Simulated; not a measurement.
# H5OSbSeSi: one molecule under many settings, part 2 of 2

Gaussian basis; the settings change from run to run.

## 6. r2SCAN50/def2-mTZVPP

Options: D3(BJ) with three-body dispersion.

The input, in.yaml:

```yaml
crystal:
  periodic: [false, false, false]
  atoms:
    - {symbol: O, position_ang: [-0.975011, 1.274464, -1.090890]}
    - {symbol: Sb, position_ang: [0.924142, 0.698043, -1.250691]}
    - {symbol: Si, position_ang: [0.625773, -1.149778, 0.545500]}
    - {symbol: Se, position_ang: [-1.184684, -0.566786, 1.787452]}
    - {symbol: H, position_ang: [-1.385309, 1.311641, -1.958816]}
    - {symbol: H, position_ang: [1.452378, 1.784327, -0.039147]}
    - {symbol: H, position_ang: [1.832857, -1.231066, 1.410526]}
    - {symbol: H, position_ang: [0.455629, -2.473994, -0.113062]}
    - {symbol: H, position_ang: [-1.657273, 0.306949, 0.692029]}
basis:
  gaussian: {orbitals: def2-mTZVPP}
hamiltonian: {xc: {name: r2SCAN50}, dispersion: d3bjatm}
```

Run with:

```console
$ dft run in.yaml --threads 4 --pin off --events-out ev --progress --plain --max-ram 10444MiB
```

Output:

```text
Functional definition: r2SCAN50
  name "r2SCAN50"
  cite "Bursch, Neugebauer, Ehlert & Grimme, J. Chem. Phys. 156, 134105 (2022) doi:10.1063/5.0086040"
  cite "Furness, Kaplan, Ning, Perdew & Sun, J. Phys. Chem. Lett. 11, 8208 (2020) doi:10.1021/acs.jpclett.0c02405"
  cite "Furness, Kaplan, Ning, Perdew & Sun, J. Phys. Chem. Lett. 11, 9248 (2020) doi:10.1021/acs.jpclett.0c03077"
  parent r2scan
  parameter a = 0.5
  parameter k0 = 0.174
  parameter k1 = 0.065
  parameter a1 = 4.9479
  exchange = (1 - a)*r2scan_x(k0 = k0, k1 = k1, a1 = a1) + a*exact_x
  correlation = r2scan_c
1452 factors; integrals over basis functions are off by at most 8.5e-4 eV
mean field evaluation 1: about -81889.4745 eV, gradient 4.4e1 eV
mean field evaluation 2: about -81885.5205 eV, gradient 6.3e1 eV
mean field evaluation 4: about -81892.8181 eV, gradient 1.5e0 eV
mean field evaluation 8: about -81892.8445 eV, gradient 6.9e-2 eV
mean field evaluation 16: about -81892.8445 eV, gradient 3.5e-5 eV
mean field -81892.84447249 eV, -3009.5065254004 hartree, gradient 3.5e-5 eV, S^2 0.000000; 0 other end points of the search recorded, 0 dependent functions left out
reference -81892.84448047 eV, -3009.5065256936 hartree; 42, 42 occupied and 106, 106 virtual orbitals, 1452 factors
Total energy: -81892.95593664 eV, -3009.5106216321 hartree
```

It took 1.7 s on 4 threads of AMD EPYC 9R45, shared host.

## 7. wB97X-V/def2-TZVPP

Changes to in.yaml since step 6:

```diff
@@ -13,3 +13,4 @@
 basis:
-  gaussian: {orbitals: def2-mTZVPP}
-hamiltonian: {xc: {name: r2SCAN50}, dispersion: d3bjatm}
+  gaussian: {orbitals: def2-TZVPP}
+hamiltonian: {xc: {name: wB97X-V}}
+output: {forces: true}
```

Launched as before.

Output:

```text
Functional definition: wB97X-V
  name "wB97X-V"
  cite "Mardirossian & Head-Gordon, Phys. Chem. Chem. Phys. 16, 9904 (2014) doi:10.1039/C3CP54374A"
  cite "Becke, J. Chem. Phys. 107, 8554 (1997) doi:10.1063/1.475007"
  cite "Vydrov & Van Voorhis, J. Chem. Phys. 133, 244103 (2010) doi:10.1063/1.3521275"
  parameter omega = 0.3/bohr
  parameter cx = 0.167
  parameter cx1 = 0.603
  parameter cx2 = 1.194
  parameter css0 = 0.556
  parameter css1 = -0.257
  parameter cos0 = 1.219
  parameter cos1 = -1.850
  parameter b = 6.0
  parameter c = 0.01
  exchange = spin_sum(e_x_unif_sr(omega)*poly(b97_u_x, 1 - cx, cx1, cx2)) + cx*exact_x_sr(omega) + exact_x_lr(omega)
  correlation = spin_sum(e_c_pw_same_spin*poly(b97_u_same, css0, css1))
      + integral(e_c_pw_opposite_spin*poly(b97_u_opposite, cos0, cos1)) + vv10(b, c)
1582 factors; their error is unknown
326 factors; integrals over basis functions are off by at most 8.6e-6 eV
mean field evaluation 1: about -81882.6764 eV, gradient 4.8e1 eV
mean field evaluation 2: about -81879.3650 eV, gradient 6.6e1 eV
mean field evaluation 4: about -81886.8398 eV, gradient 1.5e0 eV
mean field evaluation 8: about -81886.8529 eV, gradient 4.7e-2 eV
mean field evaluation 16: about -81887.2336 eV, gradient 1.2e-3 eV
mean field -81887.23361304 eV, -3009.3003301188 hartree, gradient 7.7e-5 eV, S^2 0.000000; 0 other end points of the search recorded, 0 dependent functions left out
the calculation of the forces begins
reference -81887.23361084 eV, -3009.3003300380 hartree; 42, 42 occupied and 199, 199 virtual orbitals, 1582 factors
Total energy: -81887.23361084 eV, -3009.3003300380 hartree
Atom 0 at    -0.975011     1.274464    -1.090890 Å, force     0.076037    -0.032604    -0.124327 eV/Å
Atom 1 at     0.924142     0.698043    -1.250691 Å, force    -0.051946     0.023566     0.232814 eV/Å
Atom 2 at     0.625773    -1.149778     0.545500 Å, force     0.035153     0.005954    -0.054112 eV/Å
Atom 3 at    -1.184684    -0.566786     1.787452 Å, force    -0.003577     0.075950    -0.147672 eV/Å
Atom 4 at    -1.385309     1.311641    -1.958816 Å, force    -0.005466     0.025172     0.040975 eV/Å
Atom 5 at     1.452378     1.784327    -0.039147 Å, force    -0.021761    -0.060332    -0.102646 eV/Å
Atom 6 at     1.832857    -1.231066     1.410526 Å, force    -0.046077     0.006958    -0.036768 eV/Å
Atom 7 at     0.455629    -2.473994    -0.113062 Å, force    -0.002598     0.053966     0.032750 eV/Å
Atom 8 at    -1.657273     0.306949     0.692029 Å, force     0.020234    -0.098630     0.158985 eV/Å
Dipole moment:     0.242711     0.001114    -0.503572 e Å
```

It took 5.5 s on 4 threads of AMD EPYC 9R45, shared host; peak memory 1.1 GiB.

Largest force 0.240 eV/Å, dipole 2.69 D.

## 8. r2SCAN50/def2-TZVPP

This run has atoms shaken by 0.03 Å, a point charge of 2.00 e beside it.

The input, in.yaml:

```yaml
crystal:
  periodic: [false, false, false]
  atoms:
    - {symbol: O, position_ang: [-0.961194, 1.268044, -1.018371]}
    - {symbol: Sb, position_ang: [0.927614, 0.705208, -1.223967]}
    - {symbol: Si, position_ang: [0.692063, -1.179142, 0.593176]}
    - {symbol: Se, position_ang: [-1.162984, -0.533364, 1.802678]}
    - {symbol: H, position_ang: [-1.411727, 1.286851, -1.951398]}
    - {symbol: H, position_ang: [1.441424, 1.784201, -0.070147]}
    - {symbol: H, position_ang: [1.814277, -1.255149, 1.442025]}
    - {symbol: H, position_ang: [0.454727, -2.483286, -0.086269]}
    - {symbol: H, position_ang: [-1.717546, 0.330292, 0.642095]}
basis:
  gaussian: {orbitals: def2-TZVPP, point_charges: [{charge: 2.00, position_ang: [4.696, -0.196, 0.641]}]}
hamiltonian: {xc: {name: r2SCAN50}}
```

The command is unchanged.

Output:

```text
Functional definition: r2SCAN50
  name "r2SCAN50"
  cite "Bursch, Neugebauer, Ehlert & Grimme, J. Chem. Phys. 156, 134105 (2022) doi:10.1063/5.0086040"
  cite "Furness, Kaplan, Ning, Perdew & Sun, J. Phys. Chem. Lett. 11, 8208 (2020) doi:10.1021/acs.jpclett.0c02405"
  cite "Furness, Kaplan, Ning, Perdew & Sun, J. Phys. Chem. Lett. 11, 9248 (2020) doi:10.1021/acs.jpclett.0c03077"
  parent r2scan
  parameter a = 0.5
  parameter k0 = 0.174
  parameter k1 = 0.065
  parameter a1 = 4.9479
  exchange = (1 - a)*r2scan_x(k0 = k0, k1 = k1, a1 = a1) + a*exact_x
  correlation = r2scan_c
1717 factors; their error is unknown
mean field evaluation 1: about -81889.0323 eV, gradient 4.1e1 eV
mean field evaluation 2: about -81886.4676 eV, gradient 5.7e1 eV
mean field evaluation 4: about -81892.2178 eV, gradient 2.2e0 eV
mean field evaluation 8: about -81892.2329 eV, gradient 4.8e-2 eV
mean field evaluation 16: about -81893.4775 eV, gradient 5.5e-4 eV
mean field -81893.47753658 eV, -3009.5297900766 hartree, gradient 5.8e-5 eV, S^2 0.000000; 0 other end points of the search recorded, 0 dependent functions left out
reference -81893.47754483 eV, -3009.5297903797 hartree; 42, 42 occupied and 199, 199 virtual orbitals, 1717 factors
Total energy: -81893.47754483 eV, -3009.5297903797 hartree
```

Wall time 2.5 s (4 threads of AMD EPYC 9R45, shared host); peak memory 0.71 GiB.

## 9. LC-wPBE/def2-SVPD

Set apart from the defaults: unrestricted orbitals, finite nuclei, relativity set to scalar.

The input, in.yaml:

```yaml
crystal:
  periodic: [false, false, false]
  atoms:
    - {symbol: O, position_ang: [-0.975011, 1.274464, -1.090890]}
    - {symbol: Sb, position_ang: [0.924142, 0.698043, -1.250691]}
    - {symbol: Si, position_ang: [0.625773, -1.149778, 0.545500]}
    - {symbol: Se, position_ang: [-1.184684, -0.566786, 1.787452]}
    - {symbol: H, position_ang: [-1.385309, 1.311641, -1.958816]}
    - {symbol: H, position_ang: [1.452378, 1.784327, -0.039147]}
    - {symbol: H, position_ang: [1.832857, -1.231066, 1.410526]}
    - {symbol: H, position_ang: [0.455629, -2.473994, -0.113062]}
    - {symbol: H, position_ang: [-1.657273, 0.306949, 0.692029]}
basis:
  gaussian: {orbitals: def2-SVPD, nuclear_model: gaussian}
magnetization: {spin_polarized: true, initial_magnetization: 0}
hamiltonian: {xc: {name: LC-wPBE}, pseudopotentials: {relativity: scalar}}
```

The command is unchanged.

Output:

```text
Functional definition: LC-wPBE
  name "LC-wPBE"
  cite "Vydrov & Scuseria, J. Chem. Phys. 125, 234109 (2006) doi:10.1063/1.2409292"
  cite "Heyd & Scuseria, J. Chem. Phys. 120, 7274 (2004) doi:10.1063/1.1668634"
  cite "Ernzerhof & Perdew, J. Chem. Phys. 109, 3313 (1998) doi:10.1063/1.476928"
  cite "Perdew, Burke & Ernzerhof, Phys. Rev. Lett. 77, 3865 (1996) doi:10.1103/PhysRevLett.77.3865"
  parent pbe
  parameter omega = 0.4/bohr
  exchange = pbe_x_sr(omega) + exact_x_lr(omega)
  correlation = pbe_c
1548 factors; their error is unknown
693 factors; integrals over basis functions are off by at most 3.1e-5 eV
mean field evaluation 1: about -82478.8762 eV, gradient 3.4e1 eV
mean field evaluation 2: about -82475.7835 eV, gradient 4.5e1 eV
mean field evaluation 4: about -82483.3008 eV, gradient 8.5e-1 eV
mean field evaluation 8: about -82483.3048 eV, gradient 3.1e-2 eV
mean field evaluation 16: about -82483.2767 eV, gradient 1.8e-4 eV
mean field -82483.27667444 eV, -3031.2045086127 hartree, gradient 6.7e-5 eV, S^2 0.000000; 0 other end points of the search recorded, 0 dependent functions left out
reference -82483.27667445 eV, -3031.2045086131 hartree; 42, 42 occupied and 118, 118 virtual orbitals, 1548 factors
Total energy: -82483.27667445 eV, -3031.2045086131 hartree
Relativity: scalar
```

Wall time 2.1 s (4 threads of AMD EPYC 9R45, shared host); peak memory 0.56 GiB.

⟨S²⟩ 0.000.

## 10. All runs side by side

```csv
level,charge,multiplicity,geometry,functions,energy (eV),time
RPA/def2-mTZVPP,0,1,relaxed,148,-81821.761,4.8 s
SPW92/ANO-RCC-VTZP,-1,2,scaled,245,-252179.059,5.5 s
PBE-QIDH/def2-mTZVPP,0,1,relaxed,148,-81862.544,6 s
PBE0-DH/def2-SVP,0,1,shaken,115,-82472.536,7.5 s
r2SCAN50/def2-mTZVPP,0,1,relaxed,148,-81892.956,1.7 s
wB97X-V/def2-TZVPP,0,1,relaxed,241,-81887.234,5.5 s
r2SCAN50/def2-TZVPP,0,1,"shaken, point charge",241,-81893.478,2.5 s
LC-wPBE/def2-SVPD,0,1,relaxed,160,-82483.277,2.1 s
```

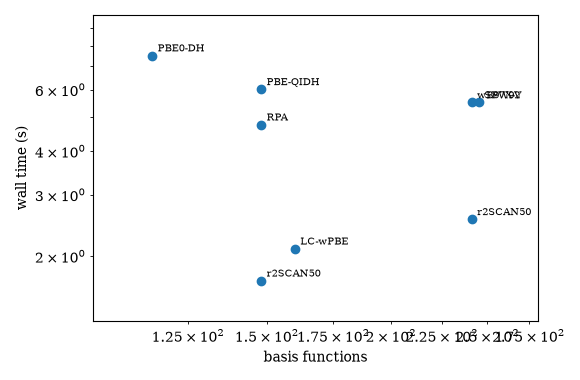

Wall time against the number of basis functions (shared host).

## 11. Summary of results

The summary covers parts 1 to 2.

```
                                         quantity                        value
                                             runs                            8
                                         quickest  r2SCAN50/def2-mTZVPP, 1.7 s
                                          slowest      PBE0-DH/def2-SVP, 7.5 s
spread of total energies, same state and geometry                     661.5 eV
```

PBE0-DH/def2-SVP took 4 times as long as r2SCAN50/def2-mTZVPP. The jobs differ in tasks and options as well as level. Total energies at one charge and spin differ by 662 eV between levels, so only differences within one level mean anything. Some of these runs are scalar-relativistic and others not, which shifts the totals of all-electron atoms past neon by several eV an atom and more; core potentials, where a basis has them, take the core out of the total altogether. At the PBE0-D4/def2-TZVP geometry and in the same state, the sound runs without point charges leave forces up to 0.24 eV/Å (wB97X-V/def2-TZVPP), against 10.6 eV/Å where the atoms were moved.
